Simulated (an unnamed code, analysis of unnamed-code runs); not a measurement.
## The substitutional impurity Ca_B in BN (F-43m) at charge 0

How does the lattice of BN (F-43m) respond to Ca_B at charge 0, and which states lie at the filling edge? The model is a cell of 216 host atoms with 1 B taken out and 1 Ca put in.

Method: plane-wave PAW DFT, r2SCAN; relaxation and single points of a defect supercell, in the unnamed code.

## Step 1: The starting structure

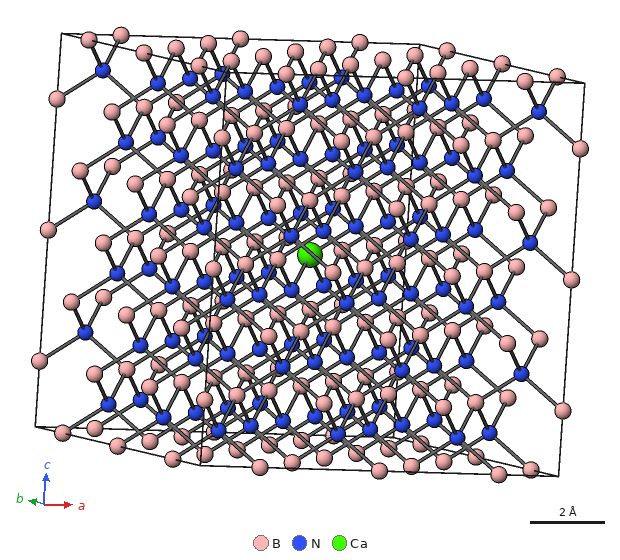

The starting structure, seen slightly off an axis (boron pink, nitrogen blue, calcium green). Some periodic images of atoms are drawn too.

The cell holds 216 atoms: 107 B, 108 N and 1 Ca. Cell: a = 10.829 Å, b = 10.829 Å, c = 10.829 Å, α = 90.0°, β = 90.0°, γ = 90.0°. It derives from BN (space group F-43m). Nearest the centre at fractional (0.500, 0.500, 0.667): Ca116 at 0.00 Å, N109 at 1.56 Å, N112 at 1.56 Å, N118 at 1.56 Å, N119 at 1.56 Å, B209 at 2.55 Å, B178 at 2.55 Å, B131 at 2.55 Å.

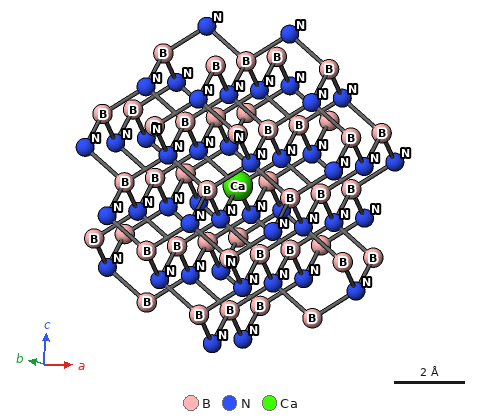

The atoms within 5 Å of the centre.

Known beforehand: the electronic dielectric constant, 4.63, and the static one, 6.92, computed on the host (DFPT, PBEsol, on the r2SCAN cell), and a cell off the functional's own equilibrium shifts the ionic part.

The cell's shortest repeat is 10.8 Å.

The total moment is held at 1 μB.

## Step 2: Relaxation, r2SCAN

Each atom starts 0.05 Å or so off its site in a random direction: a symmetric start keeps its symmetry, and would miss off-centre moves and Jahn–Teller distortions. Forces are taken at the zone centre alone. The electron count is odd, so at least one spin is unpaired; this run locks the moment at 1 μB.

The input, q0_M1.relax_smeared/input.yaml:

```yaml
crystal:
  lattice:
    - [10.82922897, 0.0, 0.0]
    - [0.0, 0.0, -10.82922897]
    - [0.0, 10.82922897, 0.0]
  atoms:
    - { symbol: B, position: [0.0, 0.0, 0.0] }
    - { symbol: B, position: [0.0, 0.16666667, 0.16666667] }
    - { symbol: B, position: [0.16666667, 0.0, 0.16666667] }
    - { symbol: B, position: [0.16666667, 0.16666667, 0.0] }
    - { symbol: "N", position: [0.08333333, 0.08333333, 0.25] }
    - { symbol: "N", position: [0.08333333, 0.25, 0.08333333] }
    - { symbol: "N", position: [0.25, 0.08333333, 0.08333333] }
    - { symbol: "N", position: [0.25, 0.25, 0.25] }
    - { symbol: B, position: [0.0, 0.0, 0.33333333] }
    - { symbol: B, position: [0.0, 0.16666667, 0.5] }
    - { symbol: B, position: [0.16666667, 0.0, 0.5] }
    - { symbol: B, position: [0.16666667, 0.16666667, 0.33333333] }
    - { symbol: "N", position: [0.08333333, 0.08333333, 0.58333333] }
    - { symbol: "N", position: [0.08333333, 0.25, 0.41666667] }
    - { symbol: "N", position: [0.25, 0.08333333, 0.41666667] }
    - { symbol: "N", position: [0.25, 0.25, 0.58333333] }
    - { symbol: B, position: [0.0, 0.0, 0.66666667] }
    - { symbol: B, position: [0.0, 0.16666667, 0.83333333] }
    - { symbol: B, position: [0.16666667, 0.0, 0.83333333] }
    - { symbol: B, position: [0.16666667, 0.16666667, 0.66666667] }
    - { symbol: "N", position: [0.08333333, 0.08333333, 0.91666667] }
    - { symbol: "N", position: [0.08333333, 0.25, 0.75] }
    - { symbol: "N", position: [0.25, 0.08333333, 0.75] }
    - { symbol: "N", position: [0.25, 0.25, 0.91666667] }
    - { symbol: B, position: [0.0, 0.33333333, 0.0] }
    - { symbol: B, position: [0.0, 0.5, 0.16666667] }
    - { symbol: B, position: [0.16666667, 0.33333333, 0.16666667] }
    - { symbol: B, position: [0.16666667, 0.5, 0.0] }
    - { symbol: "N", position: [0.08333333, 0.41666667, 0.25] }
    - { symbol: "N", position: [0.08333333, 0.58333333, 0.08333333] }
    - { symbol: "N", position: [0.25, 0.41666667, 0.08333333] }
    - { symbol: "N", position: [0.25, 0.58333333, 0.25] }
    - { symbol: B, position: [0.0, 0.33333333, 0.33333333] }
    - { symbol: B, position: [0.0, 0.5, 0.5] }
    - { symbol: B, position: [0.16666667, 0.33333333, 0.5] }
    - { symbol: B, position: [0.16666667, 0.5, 0.33333333] }
    - { symbol: "N", position: [0.08333333, 0.41666667, 0.58333333] }
    - { symbol: "N", position: [0.08333333, 0.58333333, 0.41666667] }
    - { symbol: "N", position: [0.25, 0.41666667, 0.41666667] }
    - { symbol: "N", position: [0.25, 0.58333333, 0.58333333] }
    - { symbol: B, position: [0.0, 0.33333333, 0.66666667] }
    - { symbol: B, position: [0.0, 0.5, 0.83333333] }
    - { symbol: B, position: [0.16666667, 0.33333333, 0.83333333] }
    - { symbol: B, position: [0.16666667, 0.5, 0.66666667] }
    - { symbol: "N", position: [0.08333333, 0.41666667, 0.91666667] }
    - { symbol: "N", position: [0.08333333, 0.58333333, 0.75] }
    - { symbol: "N", position: [0.25, 0.41666667, 0.75] }
    - { symbol: "N", position: [0.25, 0.58333333, 0.91666667] }
    - { symbol: B, position: [0.0, 0.66666667, 0.0] }
    - { symbol: B, position: [0.0, 0.83333333, 0.16666667] }
    - { symbol: B, position: [0.16666667, 0.66666667, 0.16666667] }
    - { symbol: B, position: [0.16666667, 0.83333333, 0.0] }
    - { symbol: "N", position: [0.08333333, 0.75, 0.25] }
    - { symbol: "N", position: [0.08333333, 0.91666667, 0.08333333] }
    - { symbol: "N", position: [0.25, 0.75, 0.08333333] }
    - { symbol: "N", position: [0.25, 0.91666667, 0.25] }
    - { symbol: B, position: [0.0, 0.66666667, 0.33333333] }
    - { symbol: B, position: [0.0, 0.83333333, 0.5] }
    - { symbol: B, position: [0.16666667, 0.66666667, 0.5] }
    - { symbol: B, position: [0.16666667, 0.83333333, 0.33333333] }
    - { symbol: "N", position: [0.08333333, 0.75, 0.58333333] }
    - { symbol: "N", position: [0.08333333, 0.91666667, 0.41666667] }
    - { symbol: "N", position: [0.25, 0.75, 0.41666667] }
    - { symbol: "N", position: [0.25, 0.91666667, 0.58333333] }
    - { symbol: B, position: [0.0, 0.66666667, 0.66666667] }
    - { symbol: B, position: [0.0, 0.83333333, 0.83333333] }
    - { symbol: B, position: [0.16666667, 0.66666667, 0.83333333] }
    - { symbol: B, position: [0.16666667, 0.83333333, 0.66666667] }
    - { symbol: "N", position: [0.08333333, 0.75, 0.91666667] }
    - { symbol: "N", position: [0.08333333, 0.91666667, 0.75] }
    - { symbol: "N", position: [0.25, 0.75, 0.75] }
    - { symbol: "N", position: [0.25, 0.91666667, 0.91666667] }
    - { symbol: B, position: [0.33333333, 0.0, 0.0] }
    - { symbol: B, position: [0.33333333, 0.16666667, 0.16666667] }
    - { symbol: B, position: [0.5, 0.0, 0.16666667] }
    - { symbol: B, position: [0.5, 0.16666667, 0.0] }
    - { symbol: "N", position: [0.41666667, 0.08333333, 0.25] }
    - { symbol: "N", position: [0.41666667, 0.25, 0.08333333] }
    - { symbol: "N", position: [0.58333333, 0.08333333, 0.08333333] }
    - { symbol: "N", position: [0.58333333, 0.25, 0.25] }
    - { symbol: B, position: [0.33333333, 0.0, 0.33333333] }
    - { symbol: B, position: [0.33333333, 0.16666667, 0.5] }
    - { symbol: B, position: [0.5, 0.0, 0.5] }
    - { symbol: B, position: [0.5, 0.16666667, 0.33333333] }
    - { symbol: "N", position: [0.41666667, 0.08333333, 0.58333333] }
    - { symbol: "N", position: [0.41666667, 0.25, 0.41666667] }
    - { symbol: "N", position: [0.58333333, 0.08333333, 0.41666667] }
    - { symbol: "N", position: [0.58333333, 0.25, 0.58333333] }
    - { symbol: B, position: [0.33333333, 0.0, 0.66666667] }
    - { symbol: B, position: [0.33333333, 0.16666667, 0.83333333] }
    - { symbol: B, position: [0.5, 0.0, 0.83333333] }
    - { symbol: B, position: [0.5, 0.16666667, 0.66666667] }
    - { symbol: "N", position: [0.41666667, 0.08333333, 0.91666667] }
    - { symbol: "N", position: [0.41666667, 0.25, 0.75] }
    - { symbol: "N", position: [0.58333333, 0.08333333, 0.75] }
    - { symbol: "N", position: [0.58333333, 0.25, 0.91666667] }
    - { symbol: B, position: [0.33333333, 0.33333333, 0.0] }
    - { symbol: B, position: [0.33333333, 0.5, 0.16666667] }
    - { symbol: B, position: [0.5, 0.33333333, 0.16666667] }
    - { symbol: B, position: [0.5, 0.5, 0.0] }
    - { symbol: "N", position: [0.41666667, 0.41666667, 0.25] }
    - { symbol: "N", position: [0.41666667, 0.58333333, 0.08333333] }
    - { symbol: "N", position: [0.58333333, 0.41666667, 0.08333333] }
    - { symbol: "N", position: [0.58333333, 0.58333333, 0.25] }
    - { symbol: B, position: [0.33333333, 0.33333333, 0.33333333] }
    - { symbol: B, position: [0.33333333, 0.5, 0.5] }
    - { symbol: B, position: [0.5, 0.33333333, 0.5] }
    - { symbol: B, position: [0.5, 0.5, 0.33333333] }
    - { symbol: "N", position: [0.41666667, 0.41666667, 0.58333333] }
    - { symbol: "N", position: [0.41666667, 0.58333333, 0.41666667] }
    - { symbol: "N", position: [0.58333333, 0.41666667, 0.41666667] }
    - { symbol: "N", position: [0.58333333, 0.58333333, 0.58333333] }
    - { symbol: B, position: [0.33333333, 0.33333333, 0.66666667] }
    - { symbol: B, position: [0.33333333, 0.5, 0.83333333] }
    - { symbol: B, position: [0.5, 0.33333333, 0.83333333] }
    - { symbol: Ca, position: [0.5, 0.5, 0.66666667] }
    - { symbol: "N", position: [0.41666667, 0.41666667, 0.91666667] }
    - { symbol: "N", position: [0.41666667, 0.58333333, 0.75] }
    - { symbol: "N", position: [0.58333333, 0.41666667, 0.75] }
    - { symbol: "N", position: [0.58333333, 0.58333333, 0.91666667] }
    - { symbol: B, position: [0.33333333, 0.66666667, 0.0] }
    - { symbol: B, position: [0.33333333, 0.83333333, 0.16666667] }
    - { symbol: B, position: [0.5, 0.66666667, 0.16666667] }
    - { symbol: B, position: [0.5, 0.83333333, 0.0] }
    - { symbol: "N", position: [0.41666667, 0.75, 0.25] }
    - { symbol: "N", position: [0.41666667, 0.91666667, 0.08333333] }
    - { symbol: "N", position: [0.58333333, 0.75, 0.08333333] }
    - { symbol: "N", position: [0.58333333, 0.91666667, 0.25] }
    - { symbol: B, position: [0.33333333, 0.66666667, 0.33333333] }
    - { symbol: B, position: [0.33333333, 0.83333333, 0.5] }
    - { symbol: B, position: [0.5, 0.66666667, 0.5] }
    - { symbol: B, position: [0.5, 0.83333333, 0.33333333] }
    - { symbol: "N", position: [0.41666667, 0.75, 0.58333333] }
    - { symbol: "N", position: [0.41666667, 0.91666667, 0.41666667] }
    - { symbol: "N", position: [0.58333333, 0.75, 0.41666667] }
    - { symbol: "N", position: [0.58333333, 0.91666667, 0.58333333] }
    - { symbol: B, position: [0.33333333, 0.66666667, 0.66666667] }
    - { symbol: B, position: [0.33333333, 0.83333333, 0.83333333] }
    - { symbol: B, position: [0.5, 0.66666667, 0.83333333] }
    - { symbol: B, position: [0.5, 0.83333333, 0.66666667] }
    - { symbol: "N", position: [0.41666667, 0.75, 0.91666667] }
    - { symbol: "N", position: [0.41666667, 0.91666667, 0.75] }
    - { symbol: "N", position: [0.58333333, 0.75, 0.75] }
    - { symbol: "N", position: [0.58333333, 0.91666667, 0.91666667] }
    - { symbol: B, position: [0.66666667, 0.0, 0.0] }
    - { symbol: B, position: [0.66666667, 0.16666667, 0.16666667] }
    - { symbol: B, position: [0.83333333, 0.0, 0.16666667] }
    - { symbol: B, position: [0.83333333, 0.16666667, 0.0] }
    - { symbol: "N", position: [0.75, 0.08333333, 0.25] }
    - { symbol: "N", position: [0.75, 0.25, 0.08333333] }
    - { symbol: "N", position: [0.91666667, 0.08333333, 0.08333333] }
    - { symbol: "N", position: [0.91666667, 0.25, 0.25] }
    - { symbol: B, position: [0.66666667, 0.0, 0.33333333] }
    - { symbol: B, position: [0.66666667, 0.16666667, 0.5] }
    - { symbol: B, position: [0.83333333, 0.0, 0.5] }
    - { symbol: B, position: [0.83333333, 0.16666667, 0.33333333] }
    - { symbol: "N", position: [0.75, 0.08333333, 0.58333333] }
    - { symbol: "N", position: [0.75, 0.25, 0.41666667] }
    - { symbol: "N", position: [0.91666667, 0.08333333, 0.41666667] }
    - { symbol: "N", position: [0.91666667, 0.25, 0.58333333] }
    - { symbol: B, position: [0.66666667, 0.0, 0.66666667] }
    - { symbol: B, position: [0.66666667, 0.16666667, 0.83333333] }
    - { symbol: B, position: [0.83333333, 0.0, 0.83333333] }
    - { symbol: B, position: [0.83333333, 0.16666667, 0.66666667] }
    - { symbol: "N", position: [0.75, 0.08333333, 0.91666667] }
    - { symbol: "N", position: [0.75, 0.25, 0.75] }
    - { symbol: "N", position: [0.91666667, 0.08333333, 0.75] }
    - { symbol: "N", position: [0.91666667, 0.25, 0.91666667] }
    - { symbol: B, position: [0.66666667, 0.33333333, 0.0] }
    - { symbol: B, position: [0.66666667, 0.5, 0.16666667] }
    - { symbol: B, position: [0.83333333, 0.33333333, 0.16666667] }
    - { symbol: B, position: [0.83333333, 0.5, 0.0] }
    - { symbol: "N", position: [0.75, 0.41666667, 0.25] }
    - { symbol: "N", position: [0.75, 0.58333333, 0.08333333] }
    - { symbol: "N", position: [0.91666667, 0.41666667, 0.08333333] }
    - { symbol: "N", position: [0.91666667, 0.58333333, 0.25] }
    - { symbol: B, position: [0.66666667, 0.33333333, 0.33333333] }
    - { symbol: B, position: [0.66666667, 0.5, 0.5] }
    - { symbol: B, position: [0.83333333, 0.33333333, 0.5] }
    - { symbol: B, position: [0.83333333, 0.5, 0.33333333] }
    - { symbol: "N", position: [0.75, 0.41666667, 0.58333333] }
    - { symbol: "N", position: [0.75, 0.58333333, 0.41666667] }
    - { symbol: "N", position: [0.91666667, 0.41666667, 0.41666667] }
    - { symbol: "N", position: [0.91666667, 0.58333333, 0.58333333] }
    - { symbol: B, position: [0.66666667, 0.33333333, 0.66666667] }
    - { symbol: B, position: [0.66666667, 0.5, 0.83333333] }
    - { symbol: B, position: [0.83333333, 0.33333333, 0.83333333] }
    - { symbol: B, position: [0.83333333, 0.5, 0.66666667] }
    - { symbol: "N", position: [0.75, 0.41666667, 0.91666667] }
    - { symbol: "N", position: [0.75, 0.58333333, 0.75] }
    - { symbol: "N", position: [0.91666667, 0.41666667, 0.75] }
    - { symbol: "N", position: [0.91666667, 0.58333333, 0.91666667] }
    - { symbol: B, position: [0.66666667, 0.66666667, 0.0] }
    - { symbol: B, position: [0.66666667, 0.83333333, 0.16666667] }
    - { symbol: B, position: [0.83333333, 0.66666667, 0.16666667] }
    - { symbol: B, position: [0.83333333, 0.83333333, 0.0] }
    - { symbol: "N", position: [0.75, 0.75, 0.25] }
    - { symbol: "N", position: [0.75, 0.91666667, 0.08333333] }
    - { symbol: "N", position: [0.91666667, 0.75, 0.08333333] }
    - { symbol: "N", position: [0.91666667, 0.91666667, 0.25] }
    - { symbol: B, position: [0.66666667, 0.66666667, 0.33333333] }
    - { symbol: B, position: [0.66666667, 0.83333333, 0.5] }
    - { symbol: B, position: [0.83333333, 0.66666667, 0.5] }
    - { symbol: B, position: [0.83333333, 0.83333333, 0.33333333] }
    - { symbol: "N", position: [0.75, 0.75, 0.58333333] }
    - { symbol: "N", position: [0.75, 0.91666667, 0.41666667] }
    - { symbol: "N", position: [0.91666667, 0.75, 0.41666667] }
    - { symbol: "N", position: [0.91666667, 0.91666667, 0.58333333] }
    - { symbol: B, position: [0.66666667, 0.66666667, 0.66666667] }
    - { symbol: B, position: [0.66666667, 0.83333333, 0.83333333] }
    - { symbol: B, position: [0.83333333, 0.66666667, 0.83333333] }
    - { symbol: B, position: [0.83333333, 0.83333333, 0.66666667] }
    - { symbol: "N", position: [0.75, 0.75, 0.91666667] }
    - { symbol: "N", position: [0.75, 0.91666667, 0.75] }
    - { symbol: "N", position: [0.91666667, 0.75, 0.75] }
    - { symbol: "N", position: [0.91666667, 0.91666667, 0.91666667] }
  host:
    repeats: [3, 3, 3]
    atoms:
      - { symbol: B, position: [0.0, 0.0, 0.0] }
      - { symbol: B, position: [0.0, 0.5, 0.5] }
      # ... 6 more atoms of the perfect host
basis:
  ecutwfc: 500
  xc_grid: 2
hamiltonian:
  xc: r2scan
kpoints:
  mp_grid: { grid: [1, 1, 1] }
magnetization:
  spin_polarized: true
  initial_magnetization: 1
  spin_locking: { lock_magnetization: hard }
scf:
  occupations: { method: fermi_dirac, width: 0.01 }
  max_iter: 60
output:
  forces: true
  charged_corrections:
    epsilon: 4.63
    static_epsilon: 6.92
    defect_position: [0.5, 0.5, 0.666667]
relax:
  f_tol: 0.01
  max_steps: 80
  random_displacement: { amplitude: 0.05, seed: 6371 }
checkpoint:
  write: "../q0_M1.relax_smeared.run"
  compress: false
  write_wavefunctions: true
  write_every: 100000
```

Launch:

```bash
$ dft run input.yaml --threads 12 --pin off --max-ram 56524MiB --backend cuda --events-out ev --progress --plain --runs-dir out
```

Numbers of over 12 decimals in the logs are rounded to 6 here.

Output:

```text
[... repeated set-up lines and file paths are left out, and long positions are rounded to six places ...]
Warning: This run holds its total moment fixed (magnetization.spin_locking.lock_magnetization: hard) and mixes its density by anderson or broyden (scf.mixing.algorithm, typed or taken by auto). [...]
Engine: dft, aarch64-unknown-linux-gnu
Pseudopotentials: kind: paw
Pseudopotential: B, paw, valence charge 3, recommended cutoff 500 eV (meta_gga), B.paw
Pseudopotential: N, paw, valence charge 5, recommended cutoff 500 eV (meta_gga), N.paw
Pseudopotential: Ca, paw, valence charge 10, recommended cutoff 500 eV (meta_gga), Ca.paw
Functional definition: r2SCAN
  parameter k0 = 0.174
  parameter k1 = 0.065
  parameter a1 = 4.9479
  exchange = r2scan_x(k0 = k0, k1 = k1, a1 = a1)
  correlation = r2scan_c
[...]
Crystal: 216 atoms, lattice volume = 1269.968 Å³
Basis set: ecut = 500 eV, 32231 PW (Γ), exchange–correlation on 160×160×160 points (8 copies of the dense FFT grid, shifted against one another)
Bands: 652, of which v1, the nominal top of the filled ones, is band 436 counted from 1 (435 counted from 0)
Symmetry: 1 space group operations
k-points: 1
Non-local potential: B, projectors of the file, l = 0: 2, l = 1: 2, l = 2: 1
Non-local potential: N, projectors of the file, l = 0: 2, l = 1: 2, l = 2: 1
Non-local potential: Ca, projectors of the file, l = 0: 3, l = 1: 2, l = 2: 2
PAW form: soft (Blöchl's): semilocal exchange-correlation on the pseudo side does not see the compensation charge
PAW frozen core: B, regenerated for the run's functional (the file was generated under x = pbe(κ = 0.804, μ = 0.219515), c = pbe(β = 0.066725))
[...]
SCF 7 converged in 9 iterations: F = -60406.040707 eV  dr2 = 1.87e-8
[...]
SCF 8 converged in 12 iterations: F = -60406.041331 eV  dr2 = 4.62e-9
[...]
SCF 9 converged in 9 iterations: F = -60406.041562 eV  dr2 = 3.74e-8
[...]
SCF 10 converged in 8 iterations: F = -60406.041660 eV  dr2 = 2.98e-8
[...]
SCF 11 converged in 8 iterations: F = -60406.041694 eV  dr2 = 8.42e-9
[...]
SCF 12 converged in 2 iterations: F = -60406.041695 eV  dr2 = 4.39e-9
[...]
- { symbol: N, position: [0.916963, 0.083357, 0.416375] }
    - { symbol: N, position: [0.917214, 0.249460, 0.583130] }
    - { symbol: B, position: [0.667018, 9.916818122172397e-5, 0.666743] }
    - { symbol: B, position: [0.667710, 0.165154, 0.834316] }
    - { symbol: B, position: [0.833630, -0.000176, 0.833699] }
    - { symbol: B, position: [0.834899, 0.165110, 0.667075] }
    - { symbol: N, position: [0.750672, 0.082436, 0.917276] }
    - { symbol: N, position: [0.754052, 0.245909, 0.750301] }
    - { symbol: N, position: [0.917501, 0.082379, 0.750205] }
    - { symbol: N, position: [0.917369, 0.249191, 0.917313] }
    - { symbol: B, position: [0.667505, 0.331953, 0.001353] }
    - { symbol: B, position: [0.667134, 0.499713, 0.166292] }
    - { symbol: B, position: [0.833819, 0.332739, 0.166670] }
    - { symbol: B, position: [0.834756, 0.499321, 0.001357] }
    - { symbol: N, position: [0.750805, 0.416248, 0.249245] }
    - { symbol: N, position: [0.750338, 0.583369, 0.083295] }
[...]
- { symbol: B, position: [0.674307, 0.671530, 0.662306] }
    - { symbol: B, position: [0.666871, 0.833016, 0.833475] }
    - { symbol: B, position: [0.833376, 0.666415, 0.833215] }
    - { symbol: B, position: [0.835896, 0.835733, 0.666525] }
    - { symbol: N, position: [0.749804, 0.749620, 0.916406] }
    - { symbol: N, position: [0.750300, 0.916593, 0.750114] }
    - { symbol: N, position: [0.916983, 0.750395, 0.750135] }
    - { symbol: N, position: [0.916505, 0.916677, 0.916944] }
```

Run time: 24 s. Hardware: 1 × NVIDIA GB200 with 12 threads of Arm Neoverse V2, shared host; peak memory 2.9 GiB.

[end of part 1 of 2]

[Logs are printed without paths, hosts, clocks, repeated set-up lines and the standing remarks that a program may print on its own settings, such as how far it seeks lower states.]

[Hosts, paths, dates, database ids (printed as entryN), source tags and the programs' standing remarks are cut or masked in the printed files.]

[A defect's name tells the site on which it was built; relaxed atoms can leave that site.]

[For some hosts the program warned that the k-mesh of the response run may be too coarse for force constants and the static dielectric constant; such warnings are not shown here.]
